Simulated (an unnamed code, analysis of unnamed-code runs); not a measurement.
## The vacancy V_Br in LiBr (Fm-3m) at charge 0

How does the lattice of LiBr (Fm-3m) respond to V_Br at charge 0, and which states lie at the filling edge? The model is a cell of 128 host atoms with 1 Br taken out.

Program: the unnamed code. Level of theory: plane-wave PAW DFT, PBE; relaxation and single points of a defect supercell. Results are calculated unless marked as measured.

### 1. Starting point

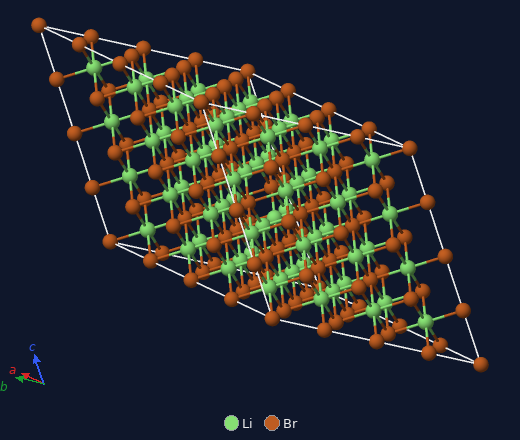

The starting structure, seen from a free direction (lithium green, bromine orange). Bonds to atoms that aren't drawn are left out. Some periodic images of atoms are drawn too.

The cell holds 127 atoms: 64 Li and 63 Br. Cell: a = 15.581 Å, b = 15.581 Å, c = 15.581 Å, α = 60.0°, β = 60.0°, γ = 60.0°. It derives from LiBr (space group Fm-3m). Nearest the centre at fractional (0.375, 0.375, 0.625): Li46 at 2.75 Å, Li52 at 2.75 Å, Li54 at 2.75 Å, Li78 at 2.75 Å, Li76 at 2.75 Å, Li84 at 2.75 Å, Br40 at 3.90 Å, Br14 at 3.90 Å.

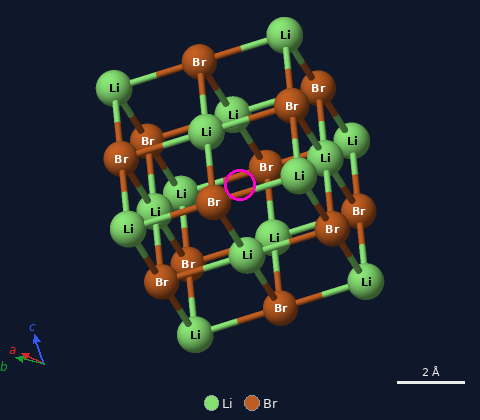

The atoms within 5 Å of the centre. A ring marks the centre wherever it is empty.

The host's dielectric constants go in as inputs: 3.56 for the electrons alone, 12.63 with the ions, from a response run on this crystal (DFPT, PBEsol) at that run's own cell.

The cell's shortest repeat is 15.6 Å.

The total moment is held at 1 μB.

### 2. Relaxation, PBE

Each atom starts 0.05 Å or so off its site in a random direction: a symmetric start keeps its symmetry, and would miss off-centre moves and Jahn–Teller distortions. Forces are taken at the zone centre alone. The electron count is odd, so at least one spin is unpaired; this run locks the moment at 1 μB.

q0_M1.relax_smeared/input.yaml

```yaml
crystal:
  lattice:
    - [0.0, 2.75444022, 2.75444022]
    - [2.75444022, 0.0, 2.75444022]
    - [2.75444022, 2.75444022, 0.0]
  atoms:
    - { symbol: Li, position: [0.0, 0.0, 0.0] }
    - { symbol: Br, position: [0.5, 0.5, 0.5] }
  supercell: [4, 4, 4]
  defects: [{ vacancy: 45 }]
basis:
  ecutwfc: 420
  xc_grid: 2
hamiltonian:
  xc: pbe
kpoints:
  mp_grid: { grid: [1, 1, 1] }
magnetization:
  spin_polarized: true
  initial_magnetization: 1
  spin_locking: { lock_magnetization: hard }
scf:
  occupations: { method: fermi_dirac, width: 0.01 }
  max_iter: 80
output:
  forces: true
  charged_corrections: { epsilon: 3.56, static_epsilon: 12.63 }
relax:
  f_tol: 0.01
  max_steps: 80
  random_displacement: { amplitude: 0.05, seed: 8 }
checkpoint:
  write: "../q0_M1.relax_smeared.run"
  compress: false
  write_wavefunctions: true
  write_every: 100000
```

Launch:

```
> dft run input.yaml --threads 4 --pin off --max-ram 7536MiB --backend cpu --events-out ev --progress --plain --runs-dir out
```

Numbers of over 12 decimals in the logs are rounded to 6 here.

Output:

```text
[... repeated set-up lines and file paths are left out, and long positions are rounded to six places ...]
Engine: dft, x86_64-unknown-linux-gnu
Pseudopotentials: kind: paw
Pseudopotential: Li, paw, valence charge 3, recommended cutoff 420 eV (normal), Li.paw
Pseudopotential: Br, paw, valence charge 7, recommended cutoff 420 eV (normal), Br.paw
Functional definition: PBE
  parameter kappa = 0.804
  parameter beta = 0.066725
  exchange = pbe_x(kappa = kappa, mu = beta*pi^2/3)
  correlation = pbe_c(beta = beta)
Crystal: 127 atoms, lattice volume = 2674.915 Å³
Basis set: ecut = 420 eV, 52201 PW (Γ), exchange–correlation on 216×216×216 points (8 copies of the dense FFT grid, shifted against one another)
Bands: 444, of which v1, the nominal top of the filled ones, is band 317 counted from 1 (316 counted from 0)
Symmetry: 1 space group operations
k-points: 1
Non-local potential: Li, projectors of the file, l = 0: 3, l = 1: 2, l = 2: 1
Non-local potential: Br, projectors of the file, l = 0: 2, l = 1: 2, l = 2: 2
PAW form: soft (Blöchl's): semilocal exchange-correlation on the pseudo side does not see the compensation charge
PAW one-centre angular grid: Li, 110 points (default); XC on 64 Gauss nodes
PAW one-centre angular grid: Br, 110 points (default); XC on 64 Gauss nodes
Initial density: superposition of atomic densities (chi_scale 0.1, normalization cell, long waves kept (reshape's long-wave potential 0.16 eV rms))
Starting moments: Σ|m| = 1 μB on 127 of 127 sites
Initial wavefunctions: pseudopotential atomic-orbital guess
Functional: x = pbe(κ = 0.804, μ = 0.219515), c = pbe(β = 0.066725)
iter 1 solved again at ethr=1.76e-3 eV; its pass at ethr=3.10e-3 eV (dr2=1.12e1 eV) is discarded
SCF iter   1: F=—  HF=-188635.437639 eV  |F-HF|=—  |Δ(HF+E_count)|=         —  Δρ=1.17e-2 (↑1.08e-2 ↓1.17e-2)  dr2=1.12e1  dr2_m=3.14e-2  M=1.000 μB ∫|m|=1.008 μB  β_m=0.30  ethr=1.76e-3  ⟨swp⟩=19.0  Hψ=10706  notcnv=0  defer=12
preconditioner: auto → Resta (q_TF=auto, 2.146 Å⁻¹)  ε∞=3.7  [insulator: Δε(μ)=1.521 eV  Ē_g=8.497 eV  σ=0.010 eV  W_gap=1.00  n_scr=458 (ndim 8)  ℏωp=14.0 eV  f_vac=0.000  D(μ)=0.00/eV (n_scr^D=0)  ε∞_Penn≈3.7]
spin=Collinear: Resta preconditioning applied to the charge; magnetization (m = ρ↑ − ρ↓) channel mixes plain (no charge-response kernel on spin).
SCF iter   2: F=—  HF=-188634.411822 eV  |F-HF|=—  |Δ(HF+E_count)|=    1.03e0  Δρ=8.60e-3 (↑7.95e-3 ↓8.60e-3)  dr2=6.17e0  dr2_m=1.73e-2  M=1.000 μB ∫|m|=1.011 μB  β_m=0.65  ethr=1.76e-3  ⟨swp⟩=2.0  Hψ=1040  notcnv=0  defer=232
SCF iter   3: F=—  HF=-188633.356465 eV  |F-HF|=—  |Δ(HF+E_count)|=    1.06e0  Δρ=9.09e-4 (↑9.06e-4 ↓9.09e-4)  dr2=1.28e-1  dr2_m=6.37e-5  M=1.000 μB ∫|m|=1.035 μB  β_m=0.82  ethr=9.75e-4  ⟨swp⟩=3.0  Hψ=1063  notcnv=0  defer=238
SCF iter   4: F=—  HF=-188633.424618 eV  |F-HF|=—  |Δ(HF+E_count)|=   6.82e-2  Δρ=1.75e-4 (↑1.72e-4 ↓1.75e-4)  dr2=3.36e-3  dr2_m=4.66e-6  M=1.000 μB ∫|m|=1.031 μB  β_m=0.91  ethr=2.03e-5  ⟨swp⟩=3.0  Hψ=1420  notcnv=0  defer=244
SCF iter   5: F=—  HF=-188633.428506 eV  |F-HF|=—  |Δ(HF+E_count)|=   3.89e-3  Δρ=4.50e-5 (↑4.37e-5 ↓4.50e-5)  dr2=2.48e-4  dr2_m=2.42e-7  M=1.000 μB ∫|m|=1.031 μB  β_m=0.96  ethr=5.30e-7  ⟨swp⟩=2.5  Hψ=1232  notcnv=0  defer=244
SCF iter   6: F=—  HF=-188633.428908 eV  |F-HF|=—  |Δ(HF+E_count)|=   4.02e-4  Δρ=7.54e-6 (↑7.54e-6 ↓7.38e-6)  dr2=7.22e-6  dr2_m=3.96e-8  M=1.000 μB ∫|m|=1.032 μB  β_m=0.98  ethr=3.92e-8  ⟨swp⟩=3.0  Hψ=1279  notcnv=0  defer=244
SCF iter   7: F=-188633.428915 eV  HF=-188633.428915 eV  |F-HF|=8.59e-8  |Δ(HF+E_count)|=   6.95e-6  Δρ=1.81e-6 (↑1.80e-6 ↓1.81e-6)  dr2=5.88e-7  dr2_m=2.62e-10  M=1.000 μB ∫|m|=1.032 μB  ethr=3.95e-10  ⟨swp⟩=4.0  Hψ=2358  notcnv=0
SCF 1 converged in 7 iterations: F = -188633.428915 eV  dr2 = 5.88e-7
  greatest PAW one-centre occupation: 1.000 electrons in one spin orbital (limit 2), on the Li atom at site 67 (counted from 0), in its partial waves of l = 0
relax step   1: F+E_penalty+E_count = -188633.42891519 eV  Δ(F+E_penalty+E_count) = +0.000e0 eV  max|allowed force component| = 1.662e-1 eV/Å  Δτ_max = 0.0000 Å  (7 SCF iters, dr2 threshold 2.50e-6 eV, accepted)
[... the SCF cycles and remarks between the steps are left out from here to the last step ...]
relax step   2: F+E_penalty+E_count = -188633.21914195 eV  Δ(F+E_penalty+E_count) = +2.098e-1 eV  max|allowed force component| = 3.840e-1 eV/Å  Δτ_max = 0.1923 Å  (6 SCF iters, dr2 threshold 1.73e-6 eV, rejected (line search))
SCF iter   1: F=—  HF=-188633.668675 eV  |F-HF|=—  |Δ(HF+E_count)|=         —  Δρ=1.80e-3 (↑1.66e-3 ↓1.80e-3)  dr2=2.22e-1  dr2_m=2.33e-4  M=1.000 μB ∫|m|=1.040 μB  β_m=0.30  ethr=2.40e-4  ⟨swp⟩=8.5  Hψ=3161  notcnv=0  defer=127
SCF iter   2: F=—  HF=-188633.680168 eV  |F-HF|=—  |Δ(HF+E_count)|=   1.15e-2  Δρ=1.30e-3 (↑1.19e-3 ↓1.30e-3)  dr2=1.12e-1  dr2_m=1.26e-4  M=1.000 μB ∫|m|=1.037 μB  β_m=0.65  ethr=3.51e-5  ⟨swp⟩=1.5  Hψ=1028  notcnv=0  defer=244
SCF iter   3: F=—  HF=-188633.700682 eV  |F-HF|=—  |Δ(HF+E_count)|=   2.05e-2  Δρ=1.25e-4 (↑1.20e-4 ↓1.25e-4)  dr2=1.83e-3  dr2_m=7.55e-7  M=1.000 μB ∫|m|=1.032 μB  β_m=0.82  ethr=1.77e-5  ⟨swp⟩=2.0  Hψ=1034  notcnv=0  defer=244
SCF iter   4: F=—  HF=-188633.700749 eV  |F-HF|=—  |Δ(HF+E_count)|=   6.65e-5  Δρ=3.41e-5 (↑3.37e-5 ↓3.41e-5)  dr2=1.66e-4  dr2_m=5.17e-8  M=1.000 μB ∫|m|=1.032 μB  β_m=0.78  ethr=2.89e-7  ⟨swp⟩=2.0  Hψ=1029  notcnv=0  defer=244
SCF iter   5: F=—  HF=-188633.700738 eV  |F-HF|=—  |Δ(HF+E_count)|=   1.06e-5  Δρ=1.24e-5 (↑1.19e-5 ↓1.24e-5)  dr2=1.29e-5  dr2_m=2.05e-8  M=1.000 μB ∫|m|=1.032 μB  β_m=0.89  ethr=2.62e-8  ⟨swp⟩=2.0  Hψ=1023  notcnv=0  defer=244
SCF iter   6: F=—  HF=-188633.700868 eV  |F-HF|=—  |Δ(HF+E_count)|=   1.30e-4  Δρ=1.70e-6 (↑1.68e-6 ↓1.70e-6)  dr2=5.97e-7  dr2_m=1.80e-10  M=1.000 μB ∫|m|=1.032 μB  β_m=0.90  ethr=2.03e-9  ⟨swp⟩=2.0  Hψ=1182  notcnv=0  defer=244
SCF iter   7: F=-188633.700868 eV  HF=-188633.700868 eV  |F-HF|=1.67e-8  |Δ(HF+E_count)|=   1.77e-7  Δρ=4.85e-7 (↑4.66e-7 ↓4.85e-7)  dr2=3.06e-8  dr2_m=1.30e-10  M=1.000 μB ∫|m|=1.032 μB  ethr=1.58e-11  ⟨swp⟩=4.0  Hψ=2424  notcnv=0
SCF 3 converged in 7 iterations: F = -188633.700868 eV  dr2 = 3.06e-8
relax step   3: F+E_penalty+E_count = -188633.70086812 eV  Δ(F+E_penalty+E_count) = -2.720e-1 eV  max|allowed force component| = 6.876e-3 eV/Å  Δτ_max = 0.0750 Å  (7 SCF iters, accepted)
NSCF: frozen V_eff on 1 k-points
the band table was solved once a step of the walk had ended and its energy, with any forces and stress, was formed, with the checks that follow a solve (4484 applications of the Hamiltonian). They found nothing against the state; [...]
SCF converged after 7 iterations
Stability checked in part: among states of this total moment the steps that led to this state did not find it unstable. No probe was made; neither looks for a lower state of another moment (fixed_total_moment; see scf.lower_state_search)
Magnetization: 1.0000 μB (317.0000 up, 316.0000 down)
Absolute magnetization: 1.0320 μB (∫|ρ↑−ρ↓|, with the PAW one-centre terms)
Spin contamination: 0.0010 ħ² per cell (⟨S²⟩ above its minimum at these occupations)
Per-site moments (μB) at R_I (Å): [(1.531345239899321e-5, 1.134450), (0.000130722, 1.135285), (0.000116402, 1.135762), [... 124 left out ...]
Free energy (F): -188633.700868 eV
Harris-Foulkes:  -188633.700868 eV  (|F-HF|=1.67e-8)
Internal energy: -188633.700868 eV  (E = F + TS)
E sigma→0 (E₀):  -188633.700868 eV
Fermi energy:    5.875921 (↑ 6.176832, ↓ 4.118289) eV
--- Per-component energies (eV) ---
  E_band       = -6592.655496
  E_kinetic    = 9824.577104
  E_local      = -20227.989594  (includes V_loc(G=0)·N_el)
  E_nonlocal   = 2304.046211
  E_hartree    = 5259.032599
  E_xc         = -17393.660960
  E_vxc        = -7465.400246  (∫ρ·V_xc dr)
  E_paw        = -142881.037633  (= ΣΔE_a)
  E_vpaw       = -1545.954969  (= ΣTr[D̂ρ^β])
  E_aug_tail   = 0.000038  (compensation charges beyond the density's cutoff)
  E_ewald      = -25518.668634
  E_smearing   = -0.000000  (= −TS)
  E_closure    = -0.000000  (closes the sum)
  Σ components = -188633.700868   (vs F -188633.700868, Δ=0.00e0)
--- Forces (eV/Å), atoms counted from 1 ---
  atom   1  Li    -0.00129352     0.00217777     0.00125824
  atom   2  Br     0.00138840     0.00582928    -0.00195819
  [... 43 atoms left out ...]
  atom  46  Li     0.00158619    -0.00271064    -0.00141903
  atom  47  Br     0.00097764    -0.00016756     0.00120316
  [... 4 atoms left out ...]
  atom  52  Li    -0.00176825    -0.00628762    -0.00002550
  atom  53  Br    -0.00118580     0.00179792     0.00100836
  atom  54  Li     0.00393532    -0.00472228     0.00032323
  [... 14 atoms left out ...]
  atom  69  Br     0.00288654     0.00196296    -0.00202481
  [... 5 atoms left out ...]
  atom  75  Br     0.00262504    -0.00118912    -0.00471275
  atom  76  Li    -0.00447521    -0.00139781    -0.00326381
  [... 1 atom left out ...]
  atom  78  Li    -0.00325908     0.00477684     0.00385439
  [... 5 atoms left out ...]
  atom  84  Li     0.00114836    -0.00280157     0.00475231
  [... 43 atoms left out ...]
  max |Σ_I F_I| component: 1.69e-5 eV/Å
--- Band table (eV) ---
  k-point 0 ↑: bands = ["-42.5018", "-42.5007", "-42.5004", "-42.5003", [... 436 left out ...] "10.6793", "10.6794", "10.6797", "10.7091"]
  k-point 0 ↓: bands = ["-42.5017", "-42.5006", "-42.5001", "-42.4999", [... 436 left out ...] "10.6822", "10.6822", "10.6825", "10.7264"]
--- Relaxed structure (3 steps of the walk, 2 accepted, 0 SCFs on fresh bases) ---
  F+E_penalty+E_count = -188633.70086812 eV   max|allowed force component| = 6.876e-3 eV/Å
  atoms:
    - { symbol: Li, position: [5.594821535016111e-6, 4.531963742464903e-6, -0.000294] }
    - { symbol: Br, position: [0.125474, 0.124902, 0.124259] }
    [... 43 atoms left out ...]
    - { symbol: Li, position: [0.251334, 0.250588, 0.748951] }
    - { symbol: Br, position: [0.375362, 0.374735, 0.872873] }
    [... 4 atoms left out ...]
    - { symbol: Li, position: [0.251969, 0.498199, 0.501259] }
    - { symbol: Br, position: [0.375338, 0.622959, 0.624602] }
    - { symbol: Li, position: [0.251968, 0.498159, 0.748724] }
    [... 14 atoms left out ...]
    - { symbol: Br, position: [0.623443, 0.126920, 0.624335] }
    [... 5 atoms left out ...]
    - { symbol: Br, position: [0.623811, 0.374993, 0.376171] }
    - { symbol: Li, position: [0.499249, 0.251431, 0.500676] }
    [... 1 atom left out ...]
    - { symbol: Li, position: [0.498747, 0.251289, 0.748546] }
    [... 5 atoms left out ...]
    - { symbol: Li, position: [0.499399, 0.498322, 0.500981] }
    [... 43 atoms left out ...]
```

The job ended after 69 s (4 threads of AMD EPYC 9R45, shared host; peak memory 6.2 GiB).

The steps of the relaxation:

| step | energy less that of the first step (eV) | largest force component (eV/Å) |
| --- | --- | --- |
| 1 | 0.0000 | 0.1662 |
| 2 | 0.2098 | 0.3840 |
| 3 | -0.2720 | 0.0069 |

Relaxation step 2 was tried and not accepted.

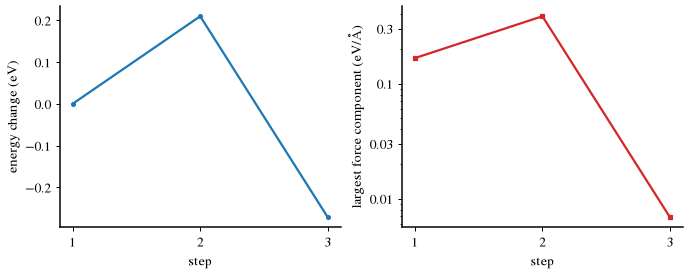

Energy and largest force along the relaxation.

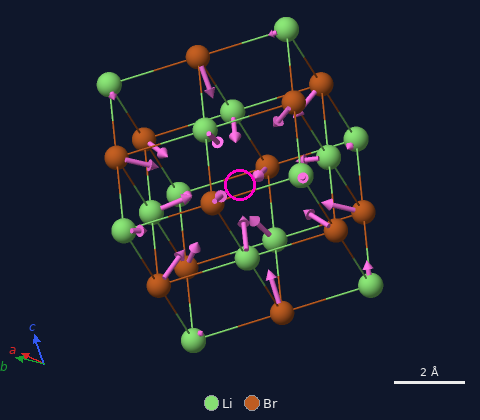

Displacements in the relaxation from the typed sites near the centre, exaggerated, the mean shift taken out; the longest in the cell stands for 0.04 Å. A ring marks the centre wherever it is empty.

The atoms that moved most (Å, from the sites as typed, ahead of the random displacement, the mean shift of all atoms taken out):

| atom | dx | dy | dz | length |
| --- | --- | --- | --- | --- |
| Li52 | 0.000 | 0.036 | 0.000 | 0.036 |
| Br69 | 0.020 | -0.024 | 0.002 | 0.031 |
| Br51 | -0.002 | 0.025 | -0.019 | 0.031 |
| Br22 | -0.021 | 0.023 | -0.001 | 0.031 |
| Br38 | 0.022 | -0.001 | 0.020 | 0.030 |
| Li76 | 0.029 | 0.000 | 0.006 | 0.030 |
| Li78 | 0.004 | -0.029 | -0.001 | 0.030 |
| Br14 | 0.003 | 0.022 | 0.019 | 0.030 |

The largest force component ends at 0.0069 eV/Å, within the tolerance of 0.01 eV/Å. The energy fell by 0.27 eV, counted from the randomly displaced start.

The atoms nearest to the centre after the run:

| atom | distance (Å) |
| --- | --- |
| Li52 | 2.719 |
| Li54 | 2.720 |
| Li78 | 2.725 |
| Li84 | 2.729 |
| Li76 | 2.731 |
| Li46 | 2.733 |
| Br22 | 3.860 |
| Br47 | 3.863 |
| Br53 | 3.863 |
| Br16 | 3.864 |
| Br40 | 3.865 |
| Br14 | 3.865 |
| Br51 | 3.866 |
| Br69 | 3.868 |
| Br38 | 3.869 |
| Br77 | 3.870 |

(Continued in part 2 of 2.)

[Logs are printed without paths, hosts, clocks, repeated set-up lines and the standing remarks that a program may print on its own settings, such as how far it seeks lower states.]

[Hosts, paths, dates, database ids (printed as entryN), source tags and the programs' standing remarks are cut or masked in the printed files.]

[A defect's name tells the site on which it was built; relaxed atoms can leave that site.]

[For some hosts the program warned that the k-mesh of the response run may be too coarse for force constants and the static dielectric constant; such warnings are not shown here.]
